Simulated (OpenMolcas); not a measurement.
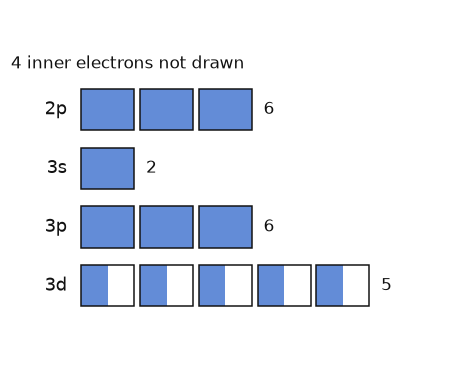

The outer shells of the leading configuration of the lowest level: a box for each of the 2l + 1 orbitals, shaded by the share of the shell that is filled, with the electron count at the right.

# Fe³⁺: multiconfigurational calculation (part 1 of 2)

- system: Fe³⁺, among 4 point charges of −2.5 e at 1.88 Å, tetrahedron (Td), whose field is part of the energies.
- method: state-averaged CASSCF, active space 5 electrons in the shell 3d, basis ANO-RCC-VDZP, DKH2 scalar Hamiltonian, spin-orbit coupling by RASSI with atomic mean-field integrals (OpenMolcas)

### Input file
```
&GATEWAY
Coord
1

Fe 0.0 0.0 0.0
Basis=ANO-RCC-VDZP
Group=NoSym
NoMove
AngMom=0.0 0.0 0.0
AMFI
XField
4 Angstrom 0
1.085419 1.085419 1.085419 -2.500000
1.085419 -1.085419 -1.085419 -2.500000
-1.085419 1.085419 -1.085419 -2.500000
-1.085419 -1.085419 1.085419 -2.500000
&SEWARD
&RASSCF
FileOrb=start.orb
Symmetry=1
Spin=6
nActEl=5 0 0
Inactive=9
Ras2=5
CIRoot=1 1 1
SDav=1
CIMx=300
Iter=120 100
PrWF=0.3
OrbListing=Nothing
MaxOrb=0
>>> COPY $Project.JobIph JOB001
&RASSCF
FileOrb=start.orb
Symmetry=1
Spin=4
nActEl=5 0 0
Inactive=9
Ras2=5
CIRoot=24 24 1
SDav=24
CIMx=300
Iter=120 100
PrWF=0.3
OrbListing=Nothing
MaxOrb=0
>>> COPY $Project.JobIph JOB002
&RASSCF
FileOrb=start.orb
Symmetry=1
Spin=2
nActEl=5 0 0
Inactive=9
Ras2=5
CIRoot=75 75 1
SDav=75
CIMx=300
Iter=120 100
PrWF=0.3
OrbListing=Nothing
MaxOrb=0
>>> COPY $Project.JobIph JOB003
&RASSI
NrOfJobIphs=3 1 24 75
1
1 2 3 4 5 6 7 8 9 10 11 12 13 14 15 16 17 18 19 20 21 22 23 24
1 2 3 4 5 6 7 8 9 10 11 12 13 14 15 16 17 18 19 20 21 22 23 24 25 26 27
28 29 30 31 32 33 34 35 36 37 38 39 40 41 42 43 44 45 46 47 48 49 50 51
52 53 54 55 56 57 58 59 60 61 62 63 64 65 66 67 68 69 70 71 72 73 74 75
IphNames
JOB001
JOB002
JOB003
EJob
SpinOrbit
DIPRint=1.0
SOCoupling=1000.0
Subsets=2
Property=9
'ANGMOM' 1 'ANGMOM' 2 'ANGMOM' 3 'MLTPL  1' 1 'MLTPL  1' 2 'MLTPL  1' 3
'AMFI' 1 'AMFI' 2 'AMFI' 3
SOProperty=3
'ANGMOM' 1 'ANGMOM' 2 'ANGMOM' 3
```

The file start.orb holds starting orbitals from an earlier step. A driver script formed the levels outside the program, from RASSI's spin-orbit matrix and the active-space energies, averaged over the components of each term or state.

Launched with:
```bash
OMP_NUM_THREADS=1 MOLCAS_MEM=1689 MOLCAS_PROJECT=a pymolcas a.inp > a.log  # once for each step of the input, in one work folder
```

### Log (extracts)
```
--- SEWARD ---
Basis set label: FE.ANO-RCC...5S4P2D1F.

      Electronic valence basis set:
      ------------------
      Associated Effective Charge  26.000000 au
      Associated Actual Charge     26.000000 au
      Nuclear Model: Point charge

      Shell  nPrim  nBasis  Cartesian Spherical Contaminant
         s      21       5        X
         p      15       4        X
         d      10       2                 X
         f       6       1                 X
                  Relativistic Douglas-Kroll-Hess integrals:
                    - DKH order of Hamiltonian: 2
                    - DKH order of Properties : 0
                  Atomic mean-field integrals
--- RASSCF ---
Wave function specifications:
      -----------------------------

      Number of closed shell electrons          18
      Number of electrons in active shells       5
      Max number of holes in RAS1 space          0
      Max nr of electrons in RAS3 space          0
      Number of inactive orbitals                9
      Number of active orbitals                  5
      Number of secondary orbitals              20
      Spin quantum number                      2.5
      State symmetry                             1
Orbital specifications:
      -----------------------

      Symmetry species                           1
                                                 a
      Frozen orbitals                            0
      Inactive orbitals                          9
      Active orbitals                            5
      RAS1 orbitals                              0
      RAS2 orbitals                              5
      RAS3 orbitals                              0
      Secondary orbitals                        20
      Deleted orbitals                           0
      Number of basis functions                 34
      Number of CSFs                             1
      Number of root(s) required                 1
      Iter CI   SX   CI       RASSCF       Energy    max ROT     max BLB   max BLB  Level Ln srch  Step   QN
          iter iter root      energy       change     param      element    value   shift minimum  type update
 Nr of preliminary CI iterations:   1
      Total energies have been shifted. Add                -1000.00 au
        1   1    7    1  -277.64808652    0.00E+00  -1.77E-01*   7  20 1 -3.82E-01*  0.11   0.00    SX    NO
        2   1    7    1  -277.90054436   -2.52E-01*  4.45E-02    9  22 1  2.61E-01*  0.47   0.00    SX    NO
        3   1    7    1  -277.92782143   -2.73E-02*  2.06E-02    7  20 1 -5.58E-02*  0.33   0.00    SX    NO
        4   1    7    1  -277.93057726   -2.76E-03*  7.34E-03    9  22 1  3.03E-02*  0.38   0.00    SX    NO
        5   1    6    1  -277.93105115   -4.74E-04* -2.29E-03    7  20 1 -1.08E-02*  0.36   0.72    QN   YES
        6   1    5    1  -277.93113876   -8.76E-05*  1.14E-04    9  10 1  3.30E-04*  0.37   1.01    QN   YES
        7   1    5    1  -277.93113911   -3.51E-07*  5.58E-05    8  13 1  1.37E-04*  0.37   1.49    LS   YES
        8   1    5    1  -277.93113915   -4.27E-08*  2.02E-05    4  21 1 -4.59E-05   0.37   1.00    QN   YES
        9   1    4    1  -277.93113916   -7.40E-09   6.26E-06    7  11 1  1.29E-05   0.37   1.22    QN   YES
      Convergence after  9 iterations
       10   1    4    1  -277.93113916   -4.83E-10   6.26E-06    7  20 1 -2.55E-06   0.37   1.22    QN   YES
      Natural orbitals and occupation numbers for root  1
      sym 1:   1.000000   1.000000   1.000000   1.000000   1.000000
::    RASSCF root number  1 Total energy:  -1277.93113916
--- RASSCF ---
Wave function specifications:
      -----------------------------

      Number of closed shell electrons          18
      Number of electrons in active shells       5
      Max number of holes in RAS1 space          0
      Max nr of electrons in RAS3 space          0
      Number of inactive orbitals                9
      Number of active orbitals                  5
      Number of secondary orbitals              20
      Spin quantum number                      1.5
      State symmetry                             1
Orbital specifications:
      -----------------------

      Symmetry species                           1
                                                 a
      Frozen orbitals                            0
      Inactive orbitals                          9
      Active orbitals                            5
      RAS1 orbitals                              0
      RAS2 orbitals                              5
      RAS3 orbitals                              0
      Secondary orbitals                        20
      Deleted orbitals                           0
      Number of basis functions                 34
      Number of CSFs                            24
      Number of root(s) required                24
      Iter CI   SX   CI       RASSCF       Energy    max ROT     max BLB   max BLB  Level Ln srch  Step   QN
          iter iter root      energy       change     param      element    value   shift minimum  type update
 Nr of preliminary CI iterations:   1
      Total energies have been shifted. Add                -1000.00 au
        1   1    6    0  -277.71547161    0.00E+00   1.47E-02   14  27 1 -2.36E-02*  0.37   0.00    SX    NO
        2   1    6    0  -277.71695804   -1.49E-03* -2.73E-03    7  20 1 -2.17E-02*  0.34   0.00    SX    NO
        3   1    6    0  -277.71711411   -1.56E-04*  1.92E-03    7  20 1  4.04E-03*  0.35   0.00    SX    NO
        4   1    6    0  -277.71713654   -2.24E-05*  6.39E-04    7  20 1 -2.88E-03*  0.34   0.00    SX    NO
        5   1    6    0  -277.71714018   -3.64E-06* -2.14E-04    7  20 1  9.39E-04*  0.35   0.71    QN   YES
        6   1    4    0  -277.71714094   -7.62E-07*  1.51E-05    7  20 1 -3.59E-05   0.35   1.01    QN   YES
        7   1    4    0  -277.71714094   -2.98E-09   5.54E-06    7  20 1 -1.12E-05   0.35   1.32    QN   YES
      Convergence after  7 iterations
        8   1    4    0  -277.71714094   -2.15E-10   5.54E-06    7  20 1  4.18E-07   0.35   1.32    QN   YES
      Natural orbitals and occupation numbers for root  1
      sym 1:   0.987174   0.578167   1.099874   0.903976   1.430809
      Natural orbitals and occupation numbers for root  2
      sym 1:   0.985399   0.572523   1.093656   0.911571   1.436852
      Natural orbitals and occupation numbers for root  3
      sym 1:   0.490262   0.993830   1.510296   0.992628   1.012984
::    RASSCF root number  1 Total energy:  -1277.76475853
::    RASSCF root number  2 Total energy:  -1277.76475853
::    RASSCF root number  3 Total energy:  -1277.76475853
::    RASSCF root number  4 Total energy:  -1277.76236468
::    RASSCF root number  5 Total energy:  -1277.76236468
::    RASSCF root number  6 Total energy:  -1277.76236468
::    RASSCF root number  7 Total energy:  -1277.76230063
::    RASSCF root number  8 Total energy:  -1277.76201668
::    RASSCF root number  9 Total energy:  -1277.76201668
::    RASSCF root number 10 Total energy:  -1277.73349456
::    RASSCF root number 11 Total energy:  -1277.73349456
::    RASSCF root number 12 Total energy:  -1277.73349456
::    RASSCF root number 13 Total energy:  -1277.72185346
::    RASSCF root number 14 Total energy:  -1277.72185346
::    RASSCF root number 15 Total energy:  -1277.72185346
::    RASSCF root number 16 Total energy:  -1277.72121006
::    RASSCF root number 17 Total energy:  -1277.72121006
::    RASSCF root number 18 Total energy:  -1277.64974441
::    RASSCF root number 19 Total energy:  -1277.64758527
::    RASSCF root number 20 Total energy:  -1277.64758527
::    RASSCF root number 21 Total energy:  -1277.64758527
::    RASSCF root number 22 Total energy:  -1277.64757153
::    RASSCF root number 23 Total energy:  -1277.64757153
::    RASSCF root number 24 Total energy:  -1277.64757153
--- RASSCF ---
Wave function specifications:
      -----------------------------

      Number of closed shell electrons          18
      Number of electrons in active shells       5
      Max number of holes in RAS1 space          0
      Max nr of electrons in RAS3 space          0
      Number of inactive orbitals                9
      Number of active orbitals                  5
      Number of secondary orbitals              20
      Spin quantum number                      0.5
      State symmetry                             1
Orbital specifications:
      -----------------------

      Symmetry species                           1
                                                 a
      Frozen orbitals                            0
      Inactive orbitals                          9
      Active orbitals                            5
      RAS1 orbitals                              0
      RAS2 orbitals                              5
      RAS3 orbitals                              0
      Secondary orbitals                        20
      Deleted orbitals                           0
      Number of basis functions                 34
      Number of CSFs                            75
      Number of root(s) required                75
      Iter CI   SX   CI       RASSCF       Energy    max ROT     max BLB   max BLB  Level Ln srch  Step   QN
          iter iter root      energy       change     param      element    value   shift minimum  type update
 Nr of preliminary CI iterations:   1
      Total energies have been shifted. Add                -1000.00 au
        1   1    6    0  -277.58975039    0.00E+00  -8.73E-03   12  25 1 -1.40E-02*  0.34   0.00    SX    NO
        2   1    6    0  -277.59028991   -5.40E-04*  1.80E-03    7  20 1 -1.34E-02*  0.33   0.00    SX    NO
        3   1    6    0  -277.59035015   -6.02E-05* -1.21E-03    7  20 1  2.72E-03*  0.33   0.00    SX    NO
        4   1    6    0  -277.59035940   -9.26E-06* -4.33E-04    7  20 1 -1.90E-03*  0.33   0.00    SX    NO
        5   1    5    0  -277.59036101   -1.61E-06*  1.43E-04    7  20 1  6.54E-04*  0.33   0.70    QN   YES
        6   1    4    0  -277.59036137   -3.62E-07*  1.14E-05    7  20 1 -2.26E-05   0.33   1.01    QN   YES
        7   1    4    0  -277.59036138   -1.31E-09   4.60E-06    7  20 1 -7.17E-06   0.33   1.35    QN   YES
      Convergence after  7 iterations
        8   1    4    0  -277.59036138   -1.06E-10   4.60E-06    7  20 1  3.59E-07   0.33   1.35    QN   YES
      Natural orbitals and occupation numbers for root  1
      sym 1:   0.669898   0.988291   1.335193   0.659407   1.347211
      Natural orbitals and occupation numbers for root  2
      sym 1:   0.984082   0.660731   1.334122   0.674748   1.346317
      Natural orbitals and occupation numbers for root  3
      sym 1:   0.956616   0.687822   1.362425   0.693160   1.299977
::    RASSCF root number  1 Total energy:  -1277.69360724
::    RASSCF root number  2 Total energy:  -1277.69360724
::    RASSCF root number  3 Total energy:  -1277.69360724
::    RASSCF root number  4 Total energy:  -1277.69228531
::    RASSCF root number  5 Total energy:  -1277.69226164
::    RASSCF root number  6 Total energy:  -1277.69226164
::    RASSCF root number  7 Total energy:  -1277.69226164
::    RASSCF root number  8 Total energy:  -1277.69113830
::    RASSCF root number  9 Total energy:  -1277.69113830
::    RASSCF root number 10 Total energy:  -1277.69113830
::    RASSCF root number 11 Total energy:  -1277.69082360
::    RASSCF root number 12 Total energy:  -1277.69061736
::    RASSCF root number 13 Total energy:  -1277.69061736
::    RASSCF root number 14 Total energy:  -1277.66483619
::    RASSCF root number 15 Total energy:  -1277.66483619
::    RASSCF root number 16 Total energy:  -1277.66483619
::    RASSCF root number 17 Total energy:  -1277.65892652
::    RASSCF root number 18 Total energy:  -1277.65892652
::    RASSCF root number 19 Total energy:  -1277.65348305
::    RASSCF root number 20 Total energy:  -1277.65348305
::    RASSCF root number 21 Total energy:  -1277.65348305
::    RASSCF root number 22 Total energy:  -1277.65188256
::    RASSCF root number 23 Total energy:  -1277.64901519
::    RASSCF root number 24 Total energy:  -1277.64901519
::    RASSCF root number 25 Total energy:  -1277.64901519
::    RASSCF root number 26 Total energy:  -1277.63658423
::    RASSCF root number 27 Total energy:  -1277.63658423
::    RASSCF root number 28 Total energy:  -1277.63658423
::    RASSCF root number 29 Total energy:  -1277.63539436
::    RASSCF root number 30 Total energy:  -1277.63539436
```

(Continued in part 2.) Outcome of the run: converged.

Time and hardware: the OpenMolcas run behind this took 42 s of wall time on one thread of Arm Neoverse N1. The host was shared with other jobs, which can slow a run.
